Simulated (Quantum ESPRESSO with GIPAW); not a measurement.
# RbAlF₄: what parts the ¹⁹F shieldings of F(2) and F(1)

RbAlF₄ (space group P4/mmm, No. 123). GIPAW with PBEsol, as programmed for Quantum ESPRESSO, gave the shielding tensors, after the atoms had been relaxed in the given cell. The method adds up four parts: the currents of the core electrons, of the valence electrons as smooth waves, and two corrections for what these waves miss close to the nucleus, one diamagnetic and one paramagnetic.

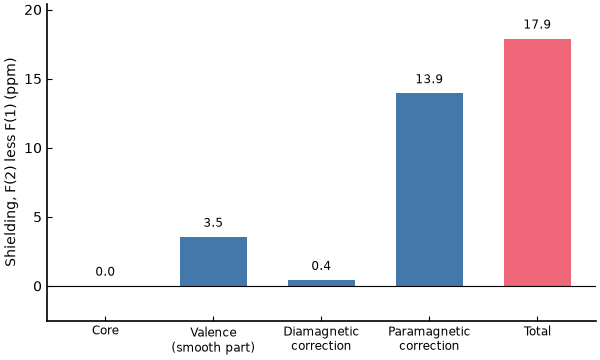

| site | neighbours | core | valence | diamagnetic corr. | paramagnetic corr. | shielding (ppm) |
| --- | --- | --- | --- | --- | --- | --- |
| F(1) | one Al and four Rb at 1.77 to 2.93 Å | 305.8 | 90.4 | 43.3 | −143.5 | 296.1 |
| F(2) | two Al at 1.83 Å | 305.8 | 94.0 | 43.7 | −129.6 | 313.9 |

F(2) is shielded by 17.9 ppm more than F(1). Most of this, 13.9 ppm, comes from the paramagnetic correction. The core, though it shields strongly, is taken from the free atom and drops out of the difference. Paramagnetic currents need empty states that the field can mix in, so they answer to bonding far more than diamagnetic ones do.

Values given without a source come from calculations.

Measured cost of this study's runs, whether or not they are used above (PBEsol, RbAlF4, 6 atoms, k-mesh 5×5×3, cutoff 55 Ry), all on 4 MPI ranks of Arm Neoverse V1, shared host:

| program | run | wall time |
| --- | --- | --- |
| Quantum ESPRESSO's pw.x | SCF | 15 s |
| Quantum ESPRESSO's gipaw.x | NMR shieldings | 2 min |

Each time is that of one step. Some steps read the files of earlier runs, which need not all be listed here.

[This study's Quantum ESPRESSO runs used a patched development version (8.0dev).]
